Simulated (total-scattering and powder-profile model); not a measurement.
# MnSb₂O₆: the same G(r) from short and from long data

MnSb₂O₆ (space group P3̄1m, No. 162), with a = 5.206 Å and c = 4.663 Å. G(r) was computed from the structure for X-rays, with the data cut at Q = 12 and 20 Å⁻¹.

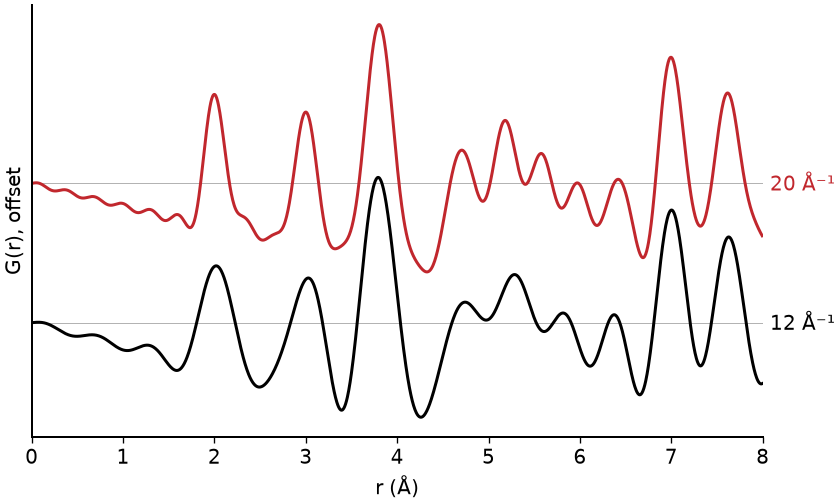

Two distances can be told apart only if they differ by about π/Q_max, which is 0.26 Å at 12 Å⁻¹ and 0.16 Å at 20 Å⁻¹. Thermal motion sets another limit: the pairs at the first distance alone give a peak about 0.21 Å wide, however far the data go. The cut also leaves ripples around every peak, with a period of about 2π/Q_max, 0.52 Å in the lowest curve. They are no distances, though they look like small peaks.
